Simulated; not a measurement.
## Tb: convergence and level of theory in optics

Aim: to see which settings the spectrum of Tb depends on, and what each costs.

Main program and level: unnamed code; DFT, PBE, plane-wave PAW, default files, scalar-relativistic, independent-particle optical response without local fields.

In doubt: a part-filled 4f shell, where there is one, can sit in one of many states, so energies may not be the lowest and differences between runs may mislead.

## (1) The starting structure

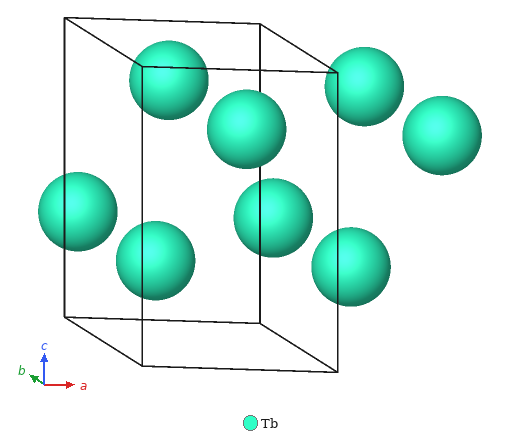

The starting structure, seen slightly off an axis (terbium teal). 2×2×1 cells are drawn.

## (2) Spectrum

The spectrum is a sum over vertical transitions between filled and empty bands at the fixed density, so many empty bands are needed.

Input file input.yaml:

```yaml
crystal:
  lattice:
    - [3.601, 0.0, 0.0]
    - [-1.8005, 3.118557479, 0.0]
    - [0.0, 0.0, 5.6936]
  atoms:
    - { symbol: Tb, position: [0.6666666667, 0.3333333333, 0.75], spin: 6.0 }
    - { symbol: Tb, position: [0.3333333333, 0.6666666667, 0.25], spin: 6.0 }
magnetization:
  spin_polarized: true
kpoints:
  mp_grid: { grid: [9, 9, 5] }
scf:
  occupations: { method: fermi_dirac, width: 0.05 }
hamiltonian:
  xc: pbe
  pseudopotentials: { kind: paw }
output:
  optics:
    e_range: [0, 20]
    de: 0.05
    sigma: 0.15
    drude_damping: 0.03
    nscf_kmesh: { grid: [12, 12, 6] }
    bands: { spectra_wanted_up_to: 20 }
```

Launch:

```console
$ dft run input.yaml --threads 4 --pin off --max-ram 8192MiB --backend cpu --events-out ev --progress --plain --runs-dir out
```

Numbers of over 12 decimals in the logs are rounded to 6 here.

Output:

```text
[...]
Crystal: 2 atoms, lattice volume = 63.939 Å³
Basis set: ecut = 420 eV, 1231 PW (Γ)
Bands: 30, of which v1, the nominal top of the filled ones, is band 19 counted from 1 (18 counted from 0)
[...]
Space group: P63/mmc (ITA 194), of the structure as read, at distance tolerance 4.0e-5 Å
[...]
k-points: 36 of 405
[...]
SCF 1 converged in 26 iterations: F = -19887.389008 eV  dr2 = 5.26e-13
[...]
SCF converged after 26 iterations
Magnetization: 12.0321 μB (25.0161 up, 12.9839 down)
[...]
Free energy (F): -19887.389008 eV
[...]
Fermi energy:    12.361652 eV
[...]
(head of the table of spectra)
# intraband_term = drude
# n_periodic_directions = 3
# eps1_interband_at_0(xx yy zz xy xz yz) = 241.667963 241.667963 203.182806 0.000000 -0.000000 0.000000
# eps1_interband_at_0_completed(xx yy zz) = 241.721663 241.721663 203.236839
# k_sum = mesh_cells
# eps2_relative_error = 0.0011
# drude_weight_relative_error = 0.0068
# eps1_interband_at_0_relative_error = 0.0076
# f_sum_interband_n_eff(xx yy zz) = 22.400404 22.400404 22.103485
# f_sum_interband_n_eff_momentum_only(xx yy zz) = 27.475346 27.475346 27.479033
# fermi_ev = 12.363276
# fermi_mp_grid = 12 12 6
# fermi_mp_shift = 0 0 0
# occupation_method = fermi_dirac
# smearing_width_ev = 5e-2
# drude_damping_ev = 3e-2
# drude_plasma_energy_squared_ev2(xx yy zz xy xz yz) = 8.640656 8.640656 15.151950 -0.000000 -0.000000 0.000000
# drude_plasma_energy_ev(xx yy zz) = 2.939499 2.939499 3.892551
# f_sum_intraband_n_eff(xx yy zz) = 0.400678 0.400678 0.702616
# f_sum_n_eff(xx yy zz) = 22.801083 22.801083 22.806101 of n_electrons = 38.000000
```

It took 4.9 min on 4 threads of Intel Xeon at 2.50GHz (Skylake/Cascade Lake), shared host; peak memory 2.3 GiB; 19 min of CPU time.

Read-outs, printed or worked out from the files:

* magnetization: 12.03 μB
* absolute magnetization: 12.04 μB
* site moments: 5.932, 5.932 μB
* main peak of the optical conductivity above 1 eV, first axis: 1.931 eV
* centre of weight of the strongest loss peak in the window: 11.47 eV
* Drude plasma energy, first axis: 2.939 eV
* bands summed: 63
* spectra valid up to: 29.64 eV
* program's estimate of the k-sum error in Im epsilon: 0.11 %
* electrons in the f-sum: 22.80

Table of Im ε by photon energy; read off at these points:

| photon energy (eV) | E ∥ x or y | E ∥ z |
| --- | --- | --- |
| 2 | 21.9 | 18.1 |
| 4 | 5.65 | 5.17 |
| 6 | 2.51 | 2.50 |
| 8 | 2.71 | 2.49 |
| 10 | 0.805 | 0.778 |
| 12 | 0.420 | 0.489 |
| 14 | 0.267 | 0.256 |
| 16 | 0.155 | 0.209 |
| 18 | 0.127 | 0.113 |
| 20 | 0.108 | 0.0816 |

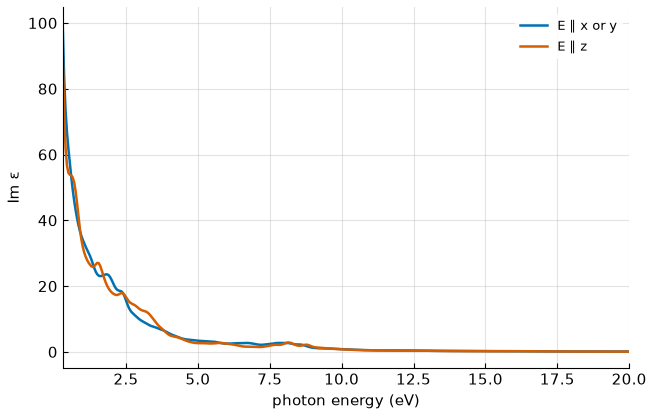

Im ε, plotted against photon energy.

## (3) Functional LDA

Another local or semilocal functional on the same cell shows how much of the result is the choice of functional.

This step: DFT, LDA, plane-wave PAW, default files, scalar-relativistic, independent-particle optical response without local fields.

input.yaml, as its differences from that of step 2:

```diff
@@ -15,3 +15,3 @@
 hamiltonian:
-  xc: pbe
+  xc: lda
   pseudopotentials: { kind: paw }
```

Output:

```text
[...]
Crystal: 2 atoms, lattice volume = 63.939 Å³
Basis set: ecut = 420 eV, 1231 PW (Γ)
Bands: 30, of which v1, the nominal top of the filled ones, is band 19 counted from 1 (18 counted from 0)
[...]
k-points: 36 of 405
[...]
SCF 1 converged in 19 iterations: F = -19467.241385 eV  dr2 = 2.70e-13
[...]
SCF converged after 19 iterations
Magnetization: 11.9845 μB (24.9923 up, 13.0077 down)
[...]
Free energy (F): -19467.241385 eV
[...]
Fermi energy:    12.047698 eV
[...]
(head of the table of spectra)
# intraband_term = drude
# n_periodic_directions = 3
[...]
# eps1_interband_at_0_completed(xx yy zz) = 284.702686 284.702686 257.256110
# k_sum = mesh_cells
# eps2_relative_error = 0.0013
# drude_weight_relative_error = 0.0060
# eps1_interband_at_0_relative_error = 0.0075
# f_sum_interband_n_eff(xx yy zz) = 22.386618 22.386618 22.055205
# f_sum_interband_n_eff_momentum_only(xx yy zz) = 28.615197 28.615197 28.369801
# fermi_ev = 12.049595
# fermi_mp_grid = 12 12 6
# fermi_mp_shift = 0 0 0
# occupation_method = fermi_dirac
# smearing_width_ev = 5e-2
# drude_damping_ev = 3e-2
[...]
# drude_plasma_energy_ev(xx yy zz) = 2.973525 2.973525 3.995120
# f_sum_intraband_n_eff(xx yy zz) = 0.410008 0.410008 0.740131
# f_sum_n_eff(xx yy zz) = 22.796626 22.796626 22.795336 of n_electrons = 38.000000
```

Run time: 5.4 min. Hardware: 4 threads; peak memory 2.3 GiB; 20 min of CPU time.

This step gave:

| Property | Result |
| --- | --- |
| magnetization | 11.98 μB |
| absolute magnetization | 11.98 μB |
| site moments | 5.918, 5.918 μB |
| main peak of the optical conductivity above 1 eV, first axis | 1.917 eV |
| centre of weight of the strongest loss peak in the window | 11.32 eV |
| Drude plasma energy, first axis | 2.974 eV |
| spectra valid up to | 29.71 eV |
| program's estimate of the k-sum error in Im epsilon | 0.13 % |

The runs together, line E ∥ x or y. Table of Im ε, E ∥ x or y by photon energy; read off at these points:

| photon energy (eV) | base run | functional LDA |
| --- | --- | --- |
| 2 | 21.9 | 22.0 |
| 4 | 5.65 | 5.95 |
| 6 | 2.51 | 2.58 |
| 8 | 2.71 | 2.61 |
| 10 | 0.805 | 0.717 |
| 12 | 0.420 | 0.397 |
| 14 | 0.267 | 0.263 |
| 16 | 0.155 | 0.152 |
| 18 | 0.127 | 0.129 |
| 20 | 0.108 | 0.114 |

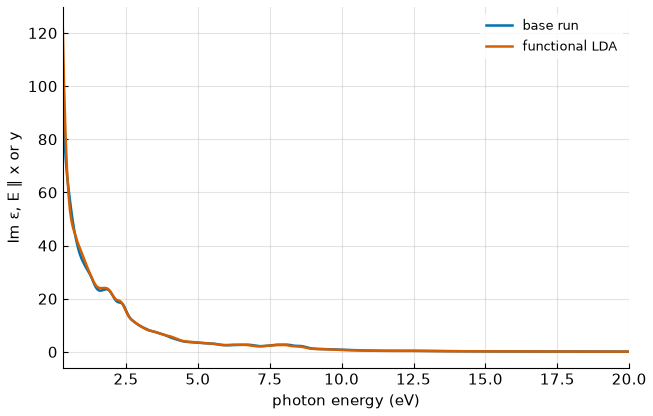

Im ε, E ∥ x or y against photon energy.

The conductivity's main peak above 1 eV goes from 1.93 to 1.92 eV, the Drude plasma energy along the first axis goes from 2.94 to 2.97 eV and the centre of weight of the strongest loss peak goes from 11.5 to 11.3 eV, at about the same cost.

## (4) Functional r2SCAN

The geometry of step 2 again, with the functional and the cutoff changed.

One rung up from the GGA: a meta-GGA.

This step: DFT, r2SCAN, plane-wave PAW, default files, scalar-relativistic, independent-particle optical response without local fields.

input.yaml, as its differences from that of step 3:

```diff
@@ -15,3 +15,3 @@
 hamiltonian:
-  xc: lda
+  xc: r2scan
   pseudopotentials: { kind: paw }
```

Total energies of two functionals don't compare. The cutoff isn't typed and follows the default for these files.

Output:

```text
[...]
Crystal: 2 atoms, lattice volume = 63.939 Å³
Basis set: ecut = 500 eV, 1665 PW (Γ), exchange–correlation on 108×108×180 points (64 copies of the dense FFT grid, shifted against one another)
Bands: 30, of which v1, the nominal top of the filled ones, is band 19 counted from 1 (18 counted from 0)
[...]
k-points: 36 of 405
[...]
SCF 1 converged in 36 iterations: F = -19913.577944 eV  dr2 = 3.12e-12
[...]
k-points: 50 of 405
[...]
SCF 2 converged in 6 iterations: F = -19913.842085 eV  dr2 = 1.06e-8
[...]
SCF 3 converged in 10 iterations: F = -19913.842085 eV  dr2 = 2.66e-12
k-points: 36 of 405 (time reversal used)
[...]
SCF converged after 10 iterations
Magnetization: 13.5277 μB (25.7639 up, 12.2361 down)
[...]
Free energy (F): -19913.842085 eV
[...]
Fermi energy:    12.520121 eV
[...]
(head of the table of spectra)
# intraband_term = drude
# n_periodic_directions = 3
[...]
# eps1_interband_at_0_completed(xx yy zz) = 73.225272 73.225272 104.602518
# k_sum = mesh_cells
# eps2_relative_error = 0.0003
# drude_weight_relative_error = 0.0055
# eps1_interband_at_0_relative_error = 0.0037
# f_sum_interband_n_eff(xx yy zz) = 23.691137 23.691137 23.731643
# f_sum_interband_n_eff_momentum_only(xx yy zz) = 24.507016 24.507016 24.550759
# fermi_ev = 12.510598
# fermi_mp_grid = 12 12 6
# fermi_mp_shift = 0 0 0
# occupation_method = fermi_dirac
# smearing_width_ev = 5e-2
# drude_damping_ev = 3e-2
[...]
# drude_plasma_energy_ev(xx yy zz) = 3.031042 3.031042 2.963777
# f_sum_intraband_n_eff(xx yy zz) = 0.426023 0.426023 0.407324
# f_sum_n_eff(xx yy zz) = 24.117160 24.117160 24.138967 of n_electrons = 38.000000
```

Wall time 24 min (4 threads); peak memory 3.4 GiB; 1.5 h of CPU time.

This step gave:

- magnetization: 13.53 μB
- absolute magnetization: 13.58 μB
- site moments: 6.445, 6.445 μB
- main peak of the optical conductivity above 1 eV, first axis: 2.789 eV
- centre of weight of the strongest loss peak in the window: 12.66 eV
- Drude plasma energy, first axis: 3.031 eV
- spectra valid up to: 30.83 eV
- program's estimate of the k-sum error in Im epsilon: 0.03 %
- electrons in the f-sum: 24.12

The runs together, line E ∥ x or y. Im ε, E ∥ x or y against photon energy; read off at these points:

| photon energy (eV) | base run | functional r2SCAN |
| --- | --- | --- |
| 1 | 34.0 | 29.1 |
| 2 | 21.9 | 19.2 |
| 3 | 9.71 | 13.0 |
| 4 | 5.65 | 6.09 |
| 5 | 3.40 | 4.07 |
| 6 | 2.51 | 2.79 |
| 7 | 2.36 | 2.61 |
| 8 | 2.71 | 2.74 |
| 9 | 1.26 | 2.61 |
| 10 | 0.805 | 0.986 |
| 11 | 0.486 | 0.900 |
| 12 | 0.420 | 0.515 |
| 13 | 0.331 | 0.534 |
| 14 | 0.267 | 0.297 |
| 15 | 0.205 | 0.224 |
| 16 | 0.155 | 0.191 |
| 17 | 0.140 | 0.163 |
| 18 | 0.127 | 0.151 |
| 19 | 0.123 | 0.124 |
| 20 | 0.108 | 0.104 |

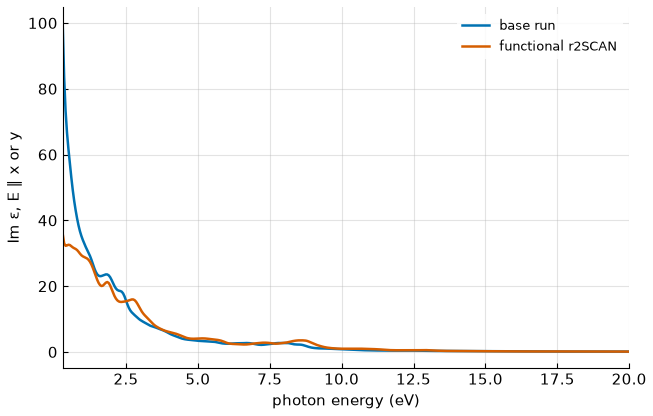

Im ε, E ∥ x or y, plotted against photon energy.

The conductivity's main peak above 1 eV goes from 1.93 to 2.79 eV, the Drude plasma energy along the first axis goes from 2.94 to 3.03 eV and the centre of weight of the strongest loss peak goes from 11.5 to 12.7 eV, at 4.8 times the base run's time.

(Part 1 of 2 ends here.)

[Logs are printed without paths, hosts, clocks, repeated set-up lines and the standing remarks that a program may print on its own settings, such as how far it seeks lower states.]

[Hosts, paths, dates, database ids (printed as entryN), source tags and the programs' standing remarks are cut or masked in the printed files.]
